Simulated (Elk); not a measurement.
## How NaScSe2 absorbs and reflects light

Wanted: where NaScSe2 starts to absorb, how strongly, and its refractive index.

Program: Elk 11.2.3 (patched build). Level of theory: DFT, PBE, all-electron APW+lo, Dirac cores, scalar-relativistic bands, independent-particle optical response without local fields. Results are calculated unless marked as measured.

## Step 1: Set-up

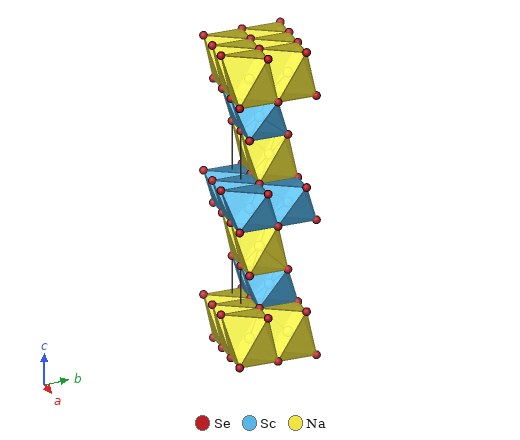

The cell as given, slightly off an axis (selenium red, scandium blue, sodium yellow). 2×1×1 cells are drawn. This picture shows the conventional cell, with its axes. Some periodic images of atoms are drawn too.

## Step 2: Ground state

First the ground state: is it a metal or has it a gap?

This step: DFT, PBE, all-electron APW+lo, Dirac cores, scalar-relativistic bands, ground state (Elk 11.2.3 (patched build)).

Input file elk.in:

```
tasks
  0
  120

xctype
  20

nempty
  14

lorbcnd
  .true.

rgkmax
  7.0

swidth
  0.0018375

maxscl
  100

epsengy
  1e-05

sppath
  './'

avec
  3.703012762103 2.137935415013 13.044155828671
  -3.703012762103 2.137935415013 13.044155828671
  0.000000000000 -4.275870830025 13.044155828671

atoms
  3
  'Se.in'
  2
  0.760420000000 0.760420000000 0.760420000000   0.000 0.000 0.000
  0.239580000000 0.239580000000 0.239580000000   0.000 0.000 0.000
  'Sc.in'
  1
  0.500000000000 0.500000000000 0.500000000000   0.000 0.000 0.000
  'Na.in'
  1
  0.000000000000 0.000000000000 0.000000000000   0.000 0.000 0.000

ngridk
  6 6 6
```

Run with:

```
$ OMP_NUM_THREADS=2 elk
```

Numbers of over 12 decimals in the logs are rounded to 6 here.

Output:

```text
┌─────────────────────────┐
│ Elk code version 11.2.3 │
└─────────────────────────┘

All units are atomic (Hartree, Bohr, etc.)

┌─────────────────────────────────────────────────┐
│ Ground-state run starting from atomic densities │
└─────────────────────────────────────────────────┘

Lattice vectors :
   3.703012762       2.137935415       13.04415583
  -3.703012762       2.137935415       13.04415583
   0.000000000      -4.275870830       13.04415583

Reciprocal lattice vectors :
  0.8483882869      0.4898172058      0.1605619505
 -0.8483882869      0.4898172058      0.1605619505
  0.1333073706E-16 -0.9796344116      0.1605619505

Unit cell volume      :    619.6080036
Brillouin zone volume :   0.4003341016

Muffin-tin inner radius fraction :   0.1000000000E-01

Nuclei treated as point charges

Species : 1 (Se)
 parameters loaded from : Se.in
 name : selenium
 nuclear charge    :   -34.00000000
 electronic charge :    34.00000000
 atomic mass :    143935.2749
 muffin-tin radius :    2.400000000
 number of radial points in muffin-tin :    993
 inner part over the whole radius :   0.9976188588E-02
 number on inner part of muffin-tin    :    703
 approximate nuclear radius :   0.7785908700E-04
 number of mesh points to nuclear radius :    342
 atomic positions (lattice), magnetic fields (Cartesian) :
  1 :   0.26042000  0.26042000  0.26042000    0.00000000  0.00000000  0.00000000
  2 :  -0.26042000 -0.26042000 -0.26042000    0.00000000  0.00000000  0.00000000

Species : 2 (Sc)
 parameters loaded from : Sc.in
 name : scandium
 nuclear charge    :   -21.00000000
 electronic charge :    21.00000000
 atomic mass :    81949.61073
 muffin-tin radius :    2.400000000
 number of radial points in muffin-tin :    993
 inner part over the whole radius :   0.9898716403E-02
 number on inner part of muffin-tin    :    698
 approximate nuclear radius :   0.6711386133E-04
 number of mesh points to nuclear radius :    323
 atomic positions (lattice), magnetic fields (Cartesian) :
  1 :   0.00000000  0.00000000  0.00000000    0.00000000  0.00000000  0.00000000

Species : 3 (Na)
 parameters loaded from : Na.in
 name : sodium
 nuclear charge    :   -11.00000000
 electronic charge :    11.00000000
 atomic mass :    41907.78703
 muffin-tin radius :    2.200000000
 number of radial points in muffin-tin :    793
 inner part over the whole radius :   0.9883648912E-02
 number on inner part of muffin-tin    :    551
 approximate nuclear radius :   0.5574345702E-04
 number of mesh points to nuclear radius :    238
 atomic positions (lattice), magnetic fields (Cartesian) :
  1 :   0.50000000  0.50000000  0.50000000    0.00000000  0.00000000  0.00000000

Total number of atoms per unit cell :    4
Total muffin-tin volume :    218.3197455
 ratio of muffin-tin to unit cell volume :   0.3523513967

Spin treatment :
 spin-unpolarised

Number of Bravais lattice symmetries :   12
Number of crystal symmetries         :   12
Crystal has inversion symmetry
Real symmetric eigensolver will be used

k-point grid :      6     6     6
k-point offset :    0.000000000       0.000000000       0.000000000
k-point set is reduced with full crystal symmetry group
Total number of k-points :       32

Muffin-tin radius times maximum |G+k| :    7.000000000
 using average radius
Maximum |G+k| for APW functions       :    2.978723404
Maximum (1/2)|G+k|²                   :    4.436396560
Maximum |G| for potential and density :    12.00000000
Constant for pseudocharge density :    7
 order of it for each species :   14  14  14
 order of it for pair densities of each species (exact exchange by exxq0 0: 14) :   10  10   8
Radial integration step length :    1

G-vector grid sizes :     54    54    54
Number of G-vectors :    18067

Maximum angular momentum used for
 APW functions            :    8
 outer part of muffin-tin :    6
 inner part of muffin-tin :    2

Total nuclear charge    :   -100.0000000
Total core charge       :    48.00000000
Total valence charge    :    52.00000000
Total excess charge     :    0.000000000
Total electronic charge :    100.0000000

Effective Wigner radius, rₛ :    1.139399794

Number of empty states         :     56
Total number of valence states :     83
Total number of core states    :     48

Conduction state local-orbitals added automatically
Third-order local-orbitals added for an l without core states : F
Total number of local-orbitals :    247

Exchange-correlation functional :     20     0     0
 Perdew-Burke-Ernzerhof, Phys. Rev. Lett. 77, 3865 (1996)
 gradient requirement :    1
 generalised gradient approximation (GGA)

Smearing type :    3
 Fermi-Dirac
Smearing width :   0.1837500000E-02
Effective electronic temperature (K) :    580.2366081

Mixing type :    3
 Broyden mixing, J. Phys. A: Math. Gen. 17, L317 (1984)

Kohn-Sham potential initialised from atomic data

┌──────────────────────────────┐
│ Self-consistent loop started │
└──────────────────────────────┘

┌─────────────────┐
│ Loop number : 1 │
└─────────────────┘

Energies :
 Fermi                       :     0.63011822556884E-01
 sum of occupied eigenvalues :     -3356.0162311988
 electron kinetic            :      5910.3244586852
 core electron kinetic       :      5388.3076676173
 Coulomb                     :     -11468.717439999
 Coulomb potential           :     -8956.9041081169
 nuclear-nuclear             :     -693.50086208944
 electron-nuclear            :     -12607.511274776
 Hartree                     :      1832.2946968668
 Madelung                    :     -6990.2653859402
 xc potential                :     -309.43658176716
 exchange                    :     -225.05183928409
 correlation                 :     -4.621675
 electron entropic           :    -0.88583482953589E-11
 total energy                :     -5788.0664958162

Density of states at Fermi energy :   0.1222565244E-06
 (states/Hartree/unit cell)

Estimated indirect band gap :   0.7351813145E-01
 from k-point 1 to k-point 13
Estimated direct band gap   :   0.1059067096
 at k-point 1

Charges :
 core                        :    48.00000000
 valence                     :    52.00000000
 interstitial                :    5.668435145
 muffin-tins (core leakage)
  species : 1 (Se)
   atom 1                    :    32.74196136     (  0.5854398055E-04)
   atom 2                    :    32.74196136     (  0.5854398055E-04)
  species : 2 (Sc)
   atom 1                    :    18.82505206     ( -0.2162928645E-06)
  species : 3 (Na)
   atom 1                    :    10.02259008     ( -0.9715865668E-07)
 total in muffin-tins        :    94.33156485
 total calculated charge     :    99.99900622
 total charge                :    100.0000000
 error                       :   0.9937835920E-03

┌─────────────────┐
│ Loop number : 2 │
└─────────────────┘

Energies :
 Fermi                       :     0.63984129792859E-01
 sum of occupied eigenvalues :     -3355.9134094508
 electron kinetic            :      5909.2102854284
 core electron kinetic       :      5387.6991901067
 Coulomb                     :     -11468.697585349
 Coulomb potential           :     -8956.9246661297
 nuclear-nuclear             :     -693.50086208944
 electron-nuclear            :     -12607.450903295
 Hartree                     :      1832.2541800352
 Madelung                    :     -6990.2352522844
 xc potential                :     -308.19902874944
 exchange                    :     -225.05098785025
 correlation                 :     -4.621714
 electron entropic           :    -0.10170292071614E-10
 total energy                :     -5789.1600019082

Density of states at Fermi energy :   0.1411391268E-06
 (states/Hartree/unit cell)

Estimated indirect band gap :   0.7288039602E-01
 from k-point 1 to k-point 13
Estimated direct band gap   :   0.1050507677
 at k-point 1

Charges :
 core                        :    48.00000000
 valence                     :    52.00000000
 interstitial                :    5.670159279
 muffin-tins (core leakage)
  species : 1 (Se)
   atom 1                    :    32.73855105     (  0.5856441335E-04)
   atom 2                    :    32.73855105     (  0.5856441335E-04)
  species : 2 (Sc)
   atom 1                    :    18.82992283     ( -0.2162958435E-06)
  species : 3 (Na)
   atom 1                    :    10.02281580     ( -0.9715865534E-07)
 total in muffin-tins        :    94.32984072
 total calculated charge     :    99.99900589
 total charge                :    100.0000000
 error                       :   0.9941117191E-03

RMS change in Kohn-Sham potential (target) :   0.5141994223     (  0.1000000000E-05)
Absolute change in total energy (target)   :    1.093506092     (  0.1000000000E-04)

[... 13 loops left out ...]

┌──────────────────┐
│ Loop number : 16 │
└──────────────────┘

Energies :
 Fermi                       :     0.161910
 sum of occupied eigenvalues :     -3345.7514076455
 electron kinetic            :      5910.1526543163
 core electron kinetic       :      5387.6556205288
 Coulomb                     :     -11467.856683099
 Coulomb potential           :     -8957.4431227610
 nuclear-nuclear             :     -693.50086208944
 electron-nuclear            :     -12605.210899805
 Hartree                     :      1830.8550787958
 Madelung                    :     -6989.1351217183
 xc potential                :     -298.46093920084
 exchange                    :     -225.03791966634
 correlation                 :     -4.622835
 electron entropic           :    -0.81929934668417E-08
 total energy                :     -5787.3647835197

Density of states at Fermi energy :   0.1688158585E-03
 (states/Hartree/unit cell)

Estimated indirect band gap :   0.4654285421E-01
 from k-point 1 to k-point 13
Estimated direct band gap   :   0.7108078545E-01
 at k-point 1

Charges :
 core                        :    48.00000000
 valence                     :    52.00000000
 interstitial                :    5.711179166
 muffin-tins (core leakage)
  species : 1 (Se)
   atom 1                    :    32.60329638     (  0.5875876851E-04)
   atom 2                    :    32.60329638     (  0.5875876851E-04)
  species : 2 (Sc)
   atom 1                    :    19.04112595     ( -0.2163634143E-06)
  species : 3 (Na)
   atom 1                    :    10.04110212     ( -0.9715865490E-07)
 total in muffin-tins        :    94.28882083
 total calculated charge     :    99.99901835
 total charge                :    100.0000000
 error                       :   0.9816503238E-03

RMS change in Kohn-Sham potential (target) :   0.3601643499E-07 (  0.1000000000E-05)
Absolute change in total energy (target)   :   0.9247675735E-05 (  0.1000000000E-04)

Convergence targets achieved

┌──────────────────┐
│ Loop number : 17 │
└──────────────────┘

Energies :
 Fermi                       :     0.161910
 sum of occupied eigenvalues :     -3345.7514066767
 electron kinetic            :      5910.1526551313
 core electron kinetic       :      5387.6556208977
 Coulomb                     :     -11467.856682939
 Coulomb potential           :     -8957.4431224843
 nuclear-nuclear             :     -693.50086208944
 electron-nuclear            :     -12605.210899674
 Hartree                     :      1830.8550788243
 Madelung                    :     -6989.1351216973
 xc potential                :     -298.46093932373
 exchange                    :     -225.03791966328
 correlation                 :     -4.622835
 electron entropic           :    -0.81930080408737E-08
 total energy                :     -5787.3647825434

Density of states at Fermi energy :   0.1688161823E-03
 (states/Hartree/unit cell)

Estimated indirect band gap :   0.4654284696E-01
 from k-point 1 to k-point 13
Estimated direct band gap   :   0.7108077826E-01
 at k-point 1

Charges :
 core                        :    48.00000000
 valence                     :    52.00000000
 interstitial                :    5.711179129
 muffin-tins (core leakage)
  species : 1 (Se)
   atom 1                    :    32.60329638     (  0.5875876763E-04)
   atom 2                    :    32.60329638     (  0.5875876763E-04)
  species : 2 (Sc)
   atom 1                    :    19.04112599     ( -0.2163653967E-06)
  species : 3 (Na)
   atom 1                    :    10.04110212     ( -0.9715865845E-07)
 total in muffin-tins        :    94.28882087
 total calculated charge     :    99.99901835
 total charge                :    100.0000000
 error                       :   0.9816503655E-03

┌──────────────────────────────┐
│ Self-consistent loop stopped │
└──────────────────────────────┘

Wrote STATE.OUT
```

The job ended after 46 s (2 threads of AMD EPYC 9R45, shared host; peak memory 0.15 GiB; 70 s of CPU time).

Read-outs, printed or worked out from the files:

* total energy: -5787 Ha
* Fermi energy: 4.406 eV
* DOS at the Fermi level: 6.20e-6 states/eV/cell
* gap on the k-mesh: 1.266 eV
* direct gap on the mesh: 1.934 eV

There is a gap, 1.27 eV on this mesh (points off the mesh can give less), so no carriers' term is needed.

## Step 3: Independent particles

With the density converged, the vertical transitions are summed over the zone.

This step: DFT, PBE, all-electron APW+lo, Dirac cores, scalar-relativistic bands, independent-particle optical response without local fields (Elk 11.2.3 (patched build)).

elk.in, as its differences from that of step 2:

```diff
@@ -1,4 +1,7 @@
 tasks
-  0
-  120
+  121
+
+optcomp
+  1 1
+  3 3
 
@@ -17,9 +20,7 @@
 swidth
-  0.0018375
+  0.0110248
 
-maxscl
-  100
-
-epsengy
-  1e-05
+wplot
+  400 100 0
+  0.0 0.55124
```

Run with:

```
$ OMP_NUM_THREADS=2 elk
```

Output:

```text
┌─────────────────────────────────┐
│ Elk code version 11.2.3 started │
└─────────────────────────────────┘

Info(readinput): the functional depends on the density's gradient
 muffin-tin radial points multiplied by    2.00000
 (not where nrmtscf is given)

┌────────────────────┐
│ Current task : 121 │
└────────────────────┘

Info(findsymcrys): atomic basis shift (lattice) :
  0.5000000000      0.5000000000      0.5000000000
See GEOMETRY.OUT for new atomic positions

Info(dielectric):
 dielectric tensor written to EPSILON_ij.OUT
 optical conductivity written to SIGMA_ij.OUT
 for components
  i = 1, j = 1
  i = 3, j = 3

┌──────────────────┐
│ Elk code stopped │
└──────────────────┘
```

It took 6.1 s on 2 threads; peak memory 0.06 GiB; 12 s of CPU time.

Numbers from this step:

```
electronic dielectric constant ε∞, mean over x, y and z (by symmetry where fewer were run) : 8.387
```

The Im ε has structure finer than the step of the table below, so its rows give means over 1 eV, whole bins alone (the curve runs from 0 to 15.0 eV). Peaks (eV: height): E ∥ x 2.5: 10.5, 4.0: 8.27; E ∥ z 4.4: 8.04, 6.9: 6.91.

Sum at mesh points, not converged in k; values under the direct gap are tails of Lorentzian lines. Table of Im ε by photon energy; means over each step:

```csv
photon energy (eV),E ∥ x,E ∥ z
1,0.732,0.232
2,5.85,1.25
3,6.93,4.23
4,7.81,6.59
5,7.02,6.95
6,4.64,5.82
7,4.40,6.28
8,4.04,4.02
9,3.78,2.97
10,3.05,2.77
11,2.10,2.48
12,1.40,1.63
13,1.05,1.02
14,0.771,0.798
```

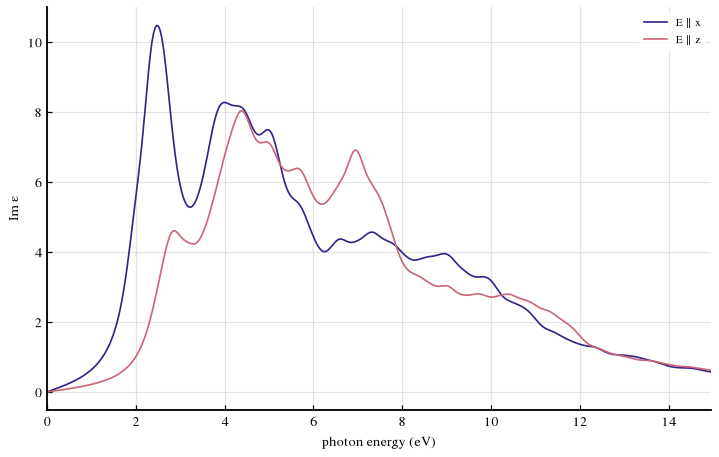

Im ε against photon energy.

The reflectivity at normal incidence has structure finer than the step of the table below, so its rows give means over 1 eV, whole bins alone (the curve runs from 0 to 15.0 eV). Peaks (eV: height): E ∥ x 2.4: 37.2, 5.1: 34.8, 11.1: 38.8, 13.9: 34.6; E ∥ z 4.4: 32.1, 7.7: 38.2, 12.1: 40.3.

Sum at mesh points, not converged in k. Reflectivity at normal incidence against photon energy; means over each step:

```csv
photon energy (eV),E ∥ x (%),E ∥ z (%)
1,27.3,20.8
2,34.1,24.4
3,29.4,26.5
4,32.0,29.9
5,33.3,30.1
6,27.6,28.0
7,25.4,33.1
8,27.1,35.0
9,29.3,28.1
10,33.3,26.5
11,37.2,31.2
12,36.4,38.2
13,33.8,35.5
14,33.1,31.0
```

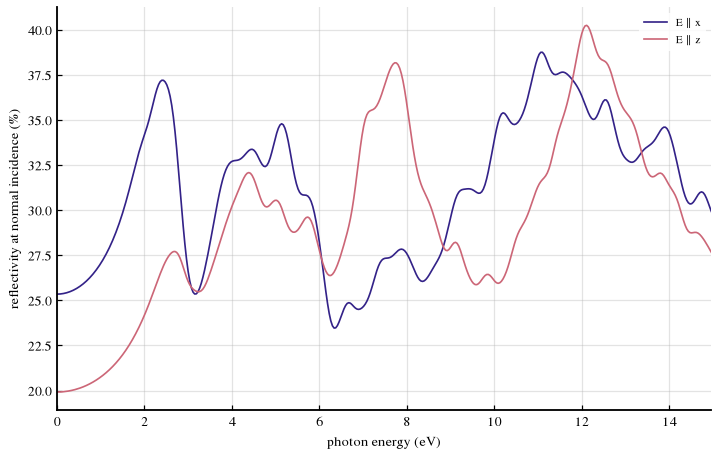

Reflectivity at normal incidence against photon energy.

Sum at mesh points, not converged in k; values under the direct gap are tails of Lorentzian lines. The loss function −Im 1/ε at q → 0 by energy loss; read off at these points:

```csv
energy loss (eV),E ∥ x,E ∥ z
0,0,0
1,0.00634,0.00425
2,0.0289,0.0137
3,0.108,0.0591
4,0.0912,0.0677
5,0.129,0.118
6,0.225,0.165
7,0.220,0.145
8,0.251,0.242
9,0.252,0.322
10,0.284,0.363
11,0.349,0.362
12,0.521,0.410
13,0.728,0.693
14,0.986,1.01
```

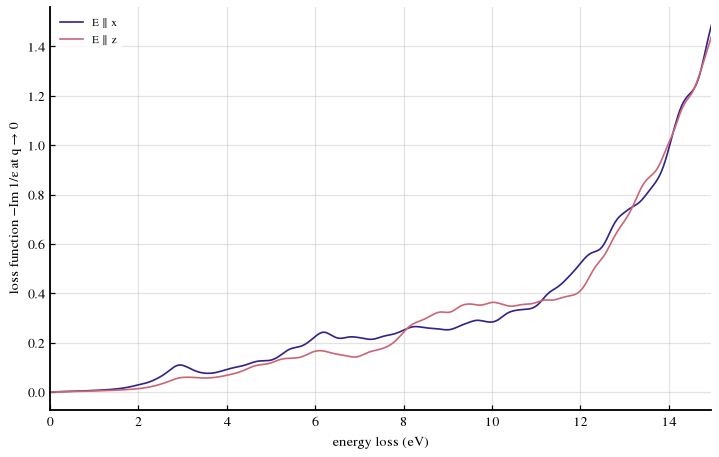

Loss function −Im 1/ε at q → 0, plotted against energy loss.

At chosen wavelengths:

```csv
wavelength (nm),n x,k x,R (%) x,1/α x,n z,k z,R (%) z,1/α z
1550,3.11,0.072,26.4,1.7 µm,2.65,0.031,20.4,4.0 µm
532,3.54,1.364,37.0,31 nm,3.06,0.343,26.3,123 nm
405,2.45,1.143,25.8,28 nm,2.82,0.775,25.8,42 nm
365,2.71,1.036,26.9,28 nm,2.84,0.755,25.9,38 nm
308,2.65,1.561,32.7,16 nm,2.94,1.169,30.4,21 nm
248,2.12,1.767,34.0,11 nm,2.33,1.526,30.5,13 nm
193,1.64,1.274,23.7,12 nm,2.01,1.399,27.0,11 nm
```

Below the direct gap, k and the depth come from the tails of the Lorentzian lines, not from transitions.

Rows near the edge hang on the gap, which this functional as a rule makes too small, and phonon-assisted absorption is left out.

## Step 4: Results

| Quantity | Value |
| --- | --- |
| electronic dielectric constant ε∞, mean over x, y and z (by symmetry where fewer were run) (independent particles) | 8.39 |

What this shows: At this level (PBE, independent particles) NaScSe2 has a mean ε∞ = 8.39 and n = 3.11 at 1550 nm (E ∥ x). On the mesh the gap is 1.27 eV and the least direct gap 1.93 eV, so on this mesh the band edges lie at different points. The static values by axis are 9.17 (x), 6.82 (z). Excitons and phonon-assisted transitions are missing, and so are local fields; PBE gaps are as a rule too small, which pulls the onset down and ε∞ up. The sum runs over mesh points 0.31 Å⁻¹ apart with no interpolation, so peaks are partly noise of the mesh, and static values can be far off. Besides steps told in other documents, this task had 1 step that the program refused or didn't finish; those not told in a step above aren't shown.

[Machine, clock and banner lines and Python warnings are left out of the logs.]

[Logs are printed without paths, hosts, clocks, repeated set-up lines and the standing remarks that a program may print on its own settings, such as how far it seeks lower states.]

[Hosts, paths, dates, database ids (printed as entryN), source tags and the programs' standing remarks are cut or masked in the printed files.]
